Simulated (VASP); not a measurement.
# Band-edge properties of TiS2

The runs below take TiS2 at its given cell and follow the band edges through several levels. The start is a cell from a database of measured crystal structures.

Program: VASP 6.6.1. Level of theory: PBE, no spin polarisation; plane waves and PAW (Ti_sv, S), in the first sound run; inputs show where later runs differ. Results are calculated unless marked as measured.

The database entry behind the starting cell is an old determination (1949), so it need not match the best structure at ambient conditions.

**1. Starting point**

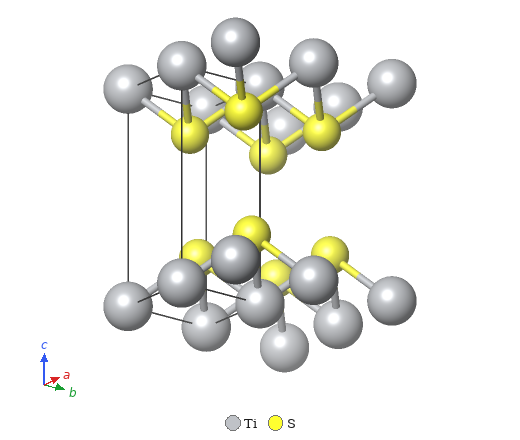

The starting structure, seen from a free direction (titanium light grey, sulfur yellow). 2×2×1 cells are drawn. Bonds to atoms that aren't drawn are left out. Some periodic images of atoms are drawn too.

Coordinates:

```xyz
3
Lattice="3.4120 0.0000 0.0000 -1.7060 2.9549 0.0000 0.0000 0.0000 5.6950" Properties=species:S:1:pos:R:3 pbc="T T T"
Ti    0.0000    0.0000    0.0000
S     0.0000    1.9699    1.4238
S     1.7060    0.9850    4.2713
```

**2. Relaxation of the atoms**

The cell is kept as given; the atoms are relaxed first, so that no residual force shifts the band edges.

Input file INCAR:

```
SYSTEM = TiS2
PREC = Accurate
ENCUT = 400
EDIFF = 1E-06
NELM = 100
ISMEAR = 0
SIGMA = 0.02
LREAL = .FALSE.
ALGO = Normal
GGA = PE
NBANDS = 18
LASPH = .TRUE.
LORBIT = 11
LWAVE = .FALSE.
LCHARG = .FALSE.
KPAR = 4
IBRION = 2
NSW = 40
ISIF = 2
EDIFFG = -0.005
```

Input file POSCAR:

```
TiS2
1.0
    3.4120001400      0.0000000000      0.0000000000
   -1.7060000700      2.9548787990      0.0000000000
    0.0000000000      0.0000000000      5.6950000000
Ti S
1 2
Direct
    0.0000000000      0.0000000000      0.0000000000
    0.3333333330      0.6666666670      0.2500000000
    0.6666666670      0.3333333330      0.7500000000
```

Input file KPOINTS:

```
Automatic mesh
0
Gamma
10 10 6
0 0 0
```

Potentials, in the order of the species: Ti_sv and S (PBE family, release 64).

The run is started by

```console
$ mpirun -np 4 vasp_std
```

Log:

```text
[banner, memory and clock lines left out]
running    4 mpi-ranks, on    1 nodes
 distrk:  each k-point on    1 cores,    4 groups
 distr:  one band on    1 cores,    1 groups

 POSCAR found type information on POSCAR TiS
 POSCAR found :  2 types and       3 ions
 LDA part: xc-table for (Slater+PW92), standard interpolation
 POSCAR, INCAR and KPOINTS ok, starting setup
 FFT: planning ... GRIDC
 FFT: planning ... GRID_SOFT
 FFT: planning ... GRID
 WAVECAR not read
 entering main loop
       N       E                     dE             d eps       ncg     rms          rms(c)
DAV:   1     0.185649989867E+03    0.18565E+03   -0.10240E+04  2592   0.112E+03
DAV:   2    -0.573737733735E+01   -0.19139E+03   -0.18625E+03  2844   0.316E+02
DAV:   3    -0.231805848178E+02   -0.17443E+02   -0.17172E+02  3692   0.942E+01
DAV:   4    -0.237435979377E+02   -0.56301E+00   -0.56223E+00  3400   0.160E+01
DAV:   5    -0.237639619827E+02   -0.20364E-01   -0.20359E-01  3906   0.272E+00    0.144E+01
DAV:   6    -0.210503780952E+02    0.27136E+01   -0.31067E+01  3106   0.466E+01    0.111E+01
DAV:   7    -0.202298156553E+02    0.82056E+00   -0.17431E+01  3238   0.311E+01    0.604E+00
DAV:   8    -0.199910013832E+02    0.23881E+00   -0.31922E+00  2898   0.147E+01    0.287E+00
DAV:   9    -0.199225361176E+02    0.68465E-01   -0.43460E-01  3042   0.525E+00    0.666E-01
DAV:  10    -0.199226297891E+02   -0.93672E-04   -0.19121E-02  3050   0.114E+00    0.407E-01
DAV:  11    -0.199254274772E+02   -0.27977E-02   -0.14679E-02  3890   0.861E-01    0.427E-01
DAV:  12    -0.199226935927E+02    0.27339E-02   -0.13334E-02  3654   0.823E-01    0.737E-02
DAV:  13    -0.199227971828E+02   -0.10359E-03   -0.46790E-04  2964   0.165E-01    0.741E-02
DAV:  14    -0.199227301866E+02    0.66996E-04   -0.24193E-04  3318   0.121E-01    0.138E-02
DAV:  15    -0.199227298981E+02    0.28843E-06   -0.73063E-06  2902   0.183E-02
   1 F= -.19922730E+02 E0= -.19922643E+02  d E =-.199227E+02
 curvature:   0.00 expect dE= 0.000E+00 dE for cont linesearch  0.000E+00
 trial: gam= 0.00000 g(F)=  0.158E-02 g(S)=  0.000E+00 ort = 0.000E+00 (trialstep = 0.100E+01)
 search vector abs. value=  0.158E-02
 bond charge predicted
       N       E                     dE             d eps       ncg     rms          rms(c)
DAV:   1    -0.199235815736E+02   -0.85139E-03   -0.81863E-02  2602   0.124E+00    0.152E-01
DAV:   2    -0.199238748695E+02   -0.29330E-03   -0.35252E-03  2870   0.388E-01    0.962E-02
DAV:   3    -0.199238452879E+02    0.29582E-04   -0.44001E-04  3476   0.170E-01    0.448E-02
DAV:   4    -0.199238337406E+02    0.11547E-04   -0.72217E-05  3190   0.622E-02    0.375E-02
DAV:   5    -0.199238337393E+02    0.12478E-08   -0.29686E-05  2874   0.365E-02    0.909E-03
DAV:   6    -0.199238333047E+02    0.43468E-06   -0.41083E-06  2832   0.141E-02
   2 F= -.19923833E+02 E0= -.19923761E+02  d E =-.110341E-02
 trial-energy change:   -0.001103  1 .order   -0.001100   -0.001575   -0.000625
 step:   1.6572(harm=  1.6572)  dis= 0.01022  next Energy=   -19.924035 (dE=-0.131E-02)
 bond charge predicted
       N       E                     dE             d eps       ncg     rms          rms(c)
DAV:   1    -0.199239375362E+02   -0.10380E-03   -0.35614E-02  2604   0.816E-01    0.995E-02
DAV:   2    -0.199240642233E+02   -0.12669E-03   -0.15240E-03  2868   0.254E-01    0.618E-02
DAV:   3    -0.199240534355E+02    0.10788E-04   -0.17189E-04  3520   0.107E-01    0.290E-02
DAV:   4    -0.199240491894E+02    0.42461E-05   -0.28670E-05  3178   0.391E-02    0.245E-02
DAV:   5    -0.199240494639E+02   -0.27449E-06   -0.12505E-05  2878   0.239E-02    0.585E-03
DAV:   6    -0.199240492590E+02    0.20486E-06   -0.15988E-06  1836   0.895E-03
   3 F= -.19924049E+02 E0= -.19923991E+02  d E =-.131936E-02
 curvature:  -0.83 expect dE=-0.776E-08 dE for cont linesearch -0.776E-08
 trial: gam=-0.00243 g(F)=  0.937E-08 g(S)=  0.000E+00 ort = 0.384E-05 (trialstep = 0.113E+01)
 search vector abs. value=  0.100E-09
 reached required accuracy - stopping structural energy minimisation
```

Run time: 14 s. Hardware: 4 MPI ranks of Intel Xeon Platinum 8559C (Emerald Rapids), shared host; peak memory 0.69 GiB; 50 s of CPU time.

The logs omit lines about the potential files and the build; timing stands in the text.

From OUTCAR (step 2):

```text
ion  position               nearest neighbor table
   1  0.000  0.000  0.000-   2 2.43   3 2.43   3 2.43   2 2.43   3 2.43   2 2.43
   2  0.333  0.667  0.250-   1 2.43   1 2.43   1 2.43
   3  0.667  0.333  0.750-   1 2.43   1 2.43   1 2.43

  LATTYP: Found a hexagonal cell.
 ALAT       =     3.4120001400
 C/A-ratio  =     1.6691089585

 Subroutine GETGRP returns: Found 12 space group operations
 (whereof 12 operations were pure point group operations)

The static configuration has the point symmetry D_3d.

 Found     72 irreducible k-points:

   k-points           NKPTS =     72   k-points in BZ     NKDIM =     72   number of bands    NBANDS=     18

   dimension x,y,z NGX =    24 NGY =   24 NGZ =   40
   dimension x,y,z NGXF=    48 NGYF=   48 NGZF=   80

   ENCUT  =  400.0 eV  29.40 Ry    5.42 a.u.   5.56  5.56  9.29*2*pi/ulx,y,z

   NELECT =      24.0000    total number of electrons

 k-points in reciprocal lattice and weights: Automatic mesh
   0.00000000  0.00000000  0.00000000       0.002
   0.10000000  0.00000000  0.00000000       0.010
   0.20000000  0.00000000  0.00000000       0.010
   0.30000000  0.00000000  0.00000000       0.010
   0.40000000  0.00000000  0.00000000       0.010
   0.50000000  0.00000000  0.00000000       0.005
   0.10000000  0.10000000  0.00000000       0.010
   0.20000000  0.10000000  0.00000000       0.020
   0.30000000  0.10000000  0.00000000       0.020
[...]
0.40000000  0.20000000  0.50000000       0.010
   0.30000000  0.30000000  0.50000000       0.010

 average (electrostatic) potential at core
       1 -76.3594       2 -85.7228       3 -85.7228

 E-fermi :   5.4494

 k-point     1 :       0.0000    0.0000    0.0000
  band No.  band energies     occupation
    ...
      6      -6.6414      2.00000
      7       0.1017      2.00000
      8       2.6152      2.00000
      9       2.6152      2.00000
     10       5.3943      1.99990
     11       5.4890      0.00514
     12       5.4890      0.00514
     13       5.9019      0.00000
     14       5.9019      0.00000
     15       6.3497      0.00000
    ...

 k-point     2 :       0.1000    0.0000    0.0000
  band No.  band energies     occupation
    ...
      8       2.4048      2.00000
      9       2.6573      2.00000
     10       4.5714      2.00000
     11       4.9742      2.00000
     12       5.3832      2.00000
     13       6.0611      0.00000
     14       6.3699      0.00000
     15       6.5578      0.00000
     16       8.6726      0.00000
     17       8.8512      0.00000
    ...

 k-point     3 :       0.2000    0.0000    0.0000
  band No.  band energies     occupation
    ...
      8       1.9741      2.00000
      9       2.7522      2.00000
     10       3.1727      2.00000
     11       4.3985      2.00000
     12       5.0143      2.00000
     13       5.9519      0.00000
     14       6.7724      0.00000
     15       6.8865      0.00000
     16       8.6535      0.00000
     17       8.8448      0.00000
    ...

  Total        0.1365430      0.1365430      0.6588203      0.0000000      0.0000000      0.0000000
  in kB        3.8101100      3.8101100     18.3837938      0.0000000      0.0000000      0.0000000
  external PRESSURE =       8.6680046 kB  Pullay stress =       0.0000000 kB

  energy-cutoff  :      400.00
  volume of cell :       57.42
      direct lattice vectors                 reciprocal lattice vectors
     3.412000140  0.000000000  0.000000000     0.293083224  0.169211678  0.000000000
    -1.706000070  2.954878799  0.000000000     0.000000000  0.338423356  0.000000000
     0.000000000  0.000000000  5.695000000     0.000000000  0.000000000  0.175592625

 POSITION                                       TOTAL-FORCE (eV/Angst)
 -----------------------------------------------------------------------------------
      0.00000      0.00000      0.00000         0.000000      0.000000      0.000000
     -0.00000      1.96992      1.41353         0.000000      0.000000     -0.000312
      1.70600      0.98496      4.28147        -0.000000     -0.000000      0.000312
 -----------------------------------------------------------------------------------
    total drift:                                0.000000      0.000000     -0.000000

  FREE ENERGIE OF THE ION-ELECTRON SYSTEM (eV)
  ---------------------------------------------------
  free  energy   TOTEN  =       -19.9240492590 eV

  energy  without entropy=      -19.9239324420  energy(sigma->0) =      -19.92399085

 reached required accuracy - stopping structural energy minimisation

 total charge
# of ion       s       p       d       tot
------------------------------------------
    1        2.187   6.193   1.798  10.177
    2        1.356   2.375   0.000   3.731
    3        1.356   2.375   0.000   3.731
--------------------------------------------------
tot          4.898  10.943   1.798  17.639

[... 3 further parts left out ...]
```

This run has no spin polarisation, although Ti can carry a moment. The run keeps the 12 symmetry operations of its start, so it cannot find a distortion of lower symmetry.

Step by step:

```
step  energy less that of the first step (eV)  largest force (eV/Å)
   1                                   0.0000                0.1278
   2                                  -0.0011                0.0507
   3                                  -0.0013                0.0003
```

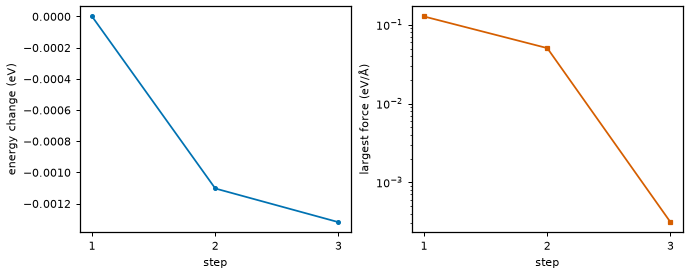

Energy and largest force along the relaxation.

The atoms that moved most (Å):

```
atom     dx     dy      dz  length
  S3  0.000  0.000   0.010   0.010
  S2  0.000  0.000  -0.010   0.010
```

The relaxed structure:

```
Ti S
1.0
     3.41200    0.00000    0.00000
    -1.70600    2.95488    0.00000
     0.00000    0.00000    5.69500
Ti S
1 2
Direct
  0.00000 0.00000 0.00000
  0.33333 0.66667 0.24821
  0.66667 0.33333 0.75179
```

Numbers from this step:

| Property | Result |
| --- | --- |
| electronic steps | 27 |
| electrons | 24 |
| bands | 18 |
| irreducible k points | 72 |
| symmetry operations | 12 |
| free energy (TOTEN) | -19.92 eV |
| energy at zero smearing | -19.92 eV |
| Fermi energy | 5.449 eV |
| pressure | 0.8668 GPa |
| metallic | yes |

The relaxation ends 0.4 meV an atom lower, with a largest force of 3.1e-4 eV/Å.

**3. Bands on a dense mesh**

A dense even mesh and a path are solved together, since either alone can miss a band edge.

INCAR, as its differences from that of step 2:

```diff
@@ -10,3 +10,3 @@
 GGA = PE
-NBANDS = 18
+NBANDS = 25
 LASPH = .TRUE.
@@ -16,5 +16,2 @@
 KPAR = 4
-IBRION = 2
-NSW = 40
 ISIF = 2
-EDIFFG = -0.005
```

Input file POSCAR:

```
TiS2
1.0
    3.4120001400      0.0000000000      0.0000000000
   -1.7060000700      2.9548787990      0.0000000000
    0.0000000000      0.0000000000      5.6950000000
Ti S
1 2
Direct
    0.0000000000      0.0000000000      0.0000000000
    0.3333333330      0.6666666670      0.2482062138
    0.6666666670      0.3333333330      0.7517937862
```

Input file KPOINTS:

```
Automatic mesh
0
Gamma
14 14 8
0 0 0
```

Input file KPOINTS_OPT:

```
Line mode
24
Line-mode
Reciprocal
  0.00000000   0.00000000   0.00000000 GAMMA
  0.50000000   0.00000000   0.00000000 M

  0.50000000   0.00000000   0.00000000 M
  0.33333333   0.33333333   0.00000000 K

  0.33333333   0.33333333   0.00000000 K
  0.00000000   0.00000000   0.00000000 GAMMA

  0.00000000   0.00000000   0.00000000 GAMMA
  0.00000000   0.00000000   0.50000000 A

  0.00000000   0.00000000   0.50000000 A
  0.50000000   0.00000000   0.50000000 L

  0.50000000   0.00000000   0.50000000 L
  0.33333333   0.33333333   0.50000000 H

  0.33333333   0.33333333   0.50000000 H
  0.00000000   0.00000000   0.50000000 A

  0.50000000   0.00000000   0.50000000 L
  0.50000000   0.00000000   0.00000000 M

  0.33333333   0.33333333   0.00000000 K
  0.33333333   0.33333333   0.50000000 H
```

The run is started by

```console
$ mpirun -np 4 vasp_std
```

Log:

```text
[... set-up lines as in an earlier step ...]
 entering main loop
       N       E                     dE             d eps       ncg     rms          rms(c)
DAV:   1     0.184615962639E+03    0.18462E+03   -0.94946E+03  8408   0.805E+02
DAV:   2    -0.806533003604E+01   -0.19268E+03   -0.18220E+03  9328   0.247E+02
DAV:   3    -0.232346474651E+02   -0.15169E+02   -0.14975E+02 11102   0.730E+01
DAV:   4    -0.237346824021E+02   -0.50003E+00   -0.49860E+00 10735   0.126E+01
DAV:   5    -0.237472307387E+02   -0.12548E-01   -0.12546E-01 11086   0.190E+00    0.145E+01
DAV:   6    -0.210170844465E+02    0.27301E+01   -0.22283E+01  8747   0.335E+01    0.107E+01
DAV:   7    -0.202337094742E+02    0.78337E+00   -0.15541E+01  9379   0.221E+01    0.611E+00
DAV:   8    -0.200034878587E+02    0.23022E+00   -0.29017E+00  9347   0.105E+01    0.291E+00
DAV:   9    -0.199274424631E+02    0.76045E-01   -0.73805E-01 10026   0.514E+00    0.732E-01
DAV:  10    -0.199268711909E+02    0.57127E-03   -0.51175E-02 10389   0.132E+00    0.392E-01
DAV:  11    -0.199259433395E+02    0.92785E-03   -0.35055E-03 10024   0.372E-01    0.201E-01
DAV:  12    -0.199255949147E+02    0.34842E-03   -0.13234E-03 10946   0.192E-01    0.618E-02
DAV:  13    -0.199256360015E+02   -0.41087E-04   -0.95720E-05  9151   0.681E-02    0.231E-02
DAV:  14    -0.199256281003E+02    0.79012E-05   -0.44969E-05 11986   0.365E-02    0.130E-02
DAV:  15    -0.199256287008E+02   -0.60052E-06   -0.25457E-06  9089   0.101E-02
   1 F= -.19925629E+02 E0= -.19925589E+02  d E =-.789301E-04
 Start KPOINTS_OPT (optional k-point list driver)
k-point batch [1-168\216]
       N       E                     dE             ncg
DAV:   1    -0.114657297483E+05   -0.96454E+05     8424
DAV:   2    -0.428937885677E+05   -0.31428E+05     9131
DAV:   3    -0.453379935981E+05   -0.24442E+04    11398
DAV:   4    -0.454187070778E+05   -0.80713E+02    10055
DAV:   5    -0.454209997985E+05   -0.22927E+01    10855
DAV:   6    -0.454210687555E+05   -0.68957E-01    10514
DAV:   7    -0.454210713565E+05   -0.26010E-02    10760
DAV:   8    -0.454210714694E+05   -0.11291E-03     9351
DAV:   9    -0.454210714741E+05   -0.46952E-05     7821
DAV:  10    -0.454210714746E+05   -0.50150E-06     5886
k-point batch [169-216\216]
       N       E                     dE             ncg
DAV:   1     0.524521241540E+05   -0.42024E+05     2408
DAV:   2     0.436824743888E+05   -0.87696E+04     2737
DAV:   3     0.430145582860E+05   -0.66792E+03     3186
DAV:   4     0.429950014032E+05   -0.19557E+02     2907
DAV:   5     0.429944492989E+05   -0.55210E+00     2981
DAV:   6     0.429944303110E+05   -0.18988E-01     2962
DAV:   7     0.429944295934E+05   -0.71764E-03     3086
DAV:   8     0.429944295622E+05   -0.31221E-04     2696
DAV:   9     0.429944295609E+05   -0.13074E-05     2315
DAV:  10     0.429944295607E+05   -0.13576E-06     1626
```

It took 31 s on 4 MPI ranks; peak memory 1.3 GiB; 2 min of CPU time.

OUTCAR, selected parts (step 3):

```text
The static configuration has the point symmetry D_3d.

 Found    168 irreducible k-points:

   k-points           NKPTS =    168   k-points in BZ     NKDIM =    168   number of bands    NBANDS=     25

   NELECT =      24.0000    total number of electrons

 E-fermi :   5.4289

 k-point     1 :       0.0000    0.0000    0.0000
  band No.  band energies     occupation
    ...
      6      -6.6418      2.00000
      7       0.1013      2.00000
      8       2.6153      2.00000
      9       2.6153      2.00000
     10       5.3937      1.98731
     11       5.4886      0.00002
     12       5.4886      0.00002
     13       5.9026      0.00000
     14       5.9026      0.00000
     15       6.3505      0.00000
    ...

 k-point     2 :       0.0714    0.0000    0.0000
  band No.  band energies     occupation
    ...
      8       2.5016      2.00000
      9       2.6374      2.00000
     10       4.9284      2.00000
     11       5.1557      2.00000
     12       5.3996      1.96166
     13       6.0544      0.00000
     14       6.2127      0.00000
     15       6.4646      0.00000
     16       8.7561      0.00000
     17       8.8717      0.00000
    ...

  Total        0.1379479      0.1379479      0.6549398      0.0000000     -0.0000000      0.0000000
  in kB        3.8493144      3.8493144     18.2755113      0.0000000     -0.0000000      0.0000000
  external PRESSURE =       8.6580467 kB  Pullay stress =       0.0000000 kB

 POSITION                                       TOTAL-FORCE (eV/Angst)
 -----------------------------------------------------------------------------------
      0.00000      0.00000      0.00000        -0.000000      0.000000      0.000000
     -0.00000      1.96992      1.41353        -0.000000     -0.000000     -0.003885
      1.70600      0.98496      4.28147         0.000000      0.000000      0.003885
 -----------------------------------------------------------------------------------
    total drift:                                0.000000     -0.000000     -0.000000

  FREE ENERGIE OF THE ION-ELECTRON SYSTEM (eV)
  ---------------------------------------------------
  free  energy   TOTEN  =       -19.9256287008 eV

  energy  without entropy=      -19.9255497707  energy(sigma->0) =      -19.92558924

[... 6 parts as in an earlier step ...]

[... 7 further parts left out ...]
```

Numbers from this step:

| Quantity | Value |
| --- | --- |
| electronic steps | 15 |
| bands | 25 |
| irreducible k points | 168 |
| free energy (TOTEN) | -19.93 eV |
| Fermi energy | 5.429 eV |
| pressure | 0.8658 GPa |

The electronic bands at the labelled points (eV, zero at the Fermi level; # counts the bands kept):

```
    point     #3     #4     #5     #6     #7    #8    #9   #10
        Γ  -2.81  -0.03   0.06   0.06   0.47  0.47  0.92  3.47
        M  -2.91  -2.66  -2.63  -1.60   0.22  1.50  1.90  3.70
        K  -4.11  -2.64  -2.64  -2.34   1.12  1.77  1.77  2.97
        Γ  -2.81  -0.03   0.06   0.06   0.47  0.47  0.92  3.47
        A  -2.77  -2.40  -0.11  -0.11   0.46  0.46  1.50  3.76
        L  -2.83  -2.81  -1.28  -1.27  -0.04  1.50  1.87  3.37
        H  -3.83  -3.01  -2.21  -2.21   1.14  1.47  1.47  3.63
        A  -2.77  -2.40  -0.11  -0.11   0.46  0.46  1.50  3.76
jump to L  -2.83  -2.81  -1.28  -1.27  -0.04  1.50  1.87  3.37
        M  -2.91  -2.66  -2.63  -1.60   0.22  1.50  1.90  3.70
jump to K  -4.11  -2.64  -2.64  -2.34   1.12  1.77  1.77  2.97
        H  -3.83  -3.01  -2.21  -2.21   1.14  1.47  1.47  3.63
```

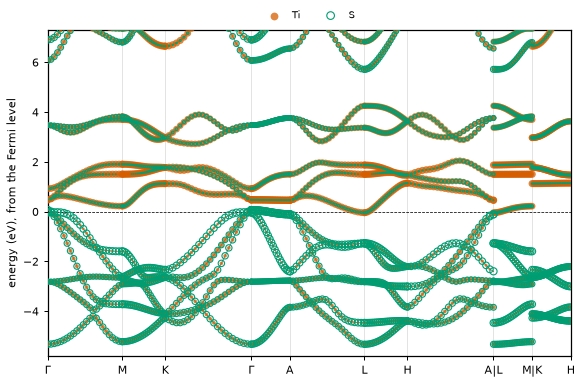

Electronic bands along the path; dots are coloured as in the legend, and their area grows with the weight.

Of the bands kept, 3 cross the Fermi level on this path.

[end of part 1 of 3]

[Lines on the potential files, build, host, timing and source positions are cut from VASP's logs without a mark.]

[Logs are printed without paths, hosts, clocks, repeated set-up lines and the standing remarks that a program may print on its own settings, such as how far it seeks lower states.]

[Hosts, paths, dates, database ids (printed as entryN), source tags and the programs' standing remarks are cut or masked in the printed files.]

[In band tables of VASP the shares of atoms and orbitals are scaled to a sum of 1 inside the atoms' spheres.]
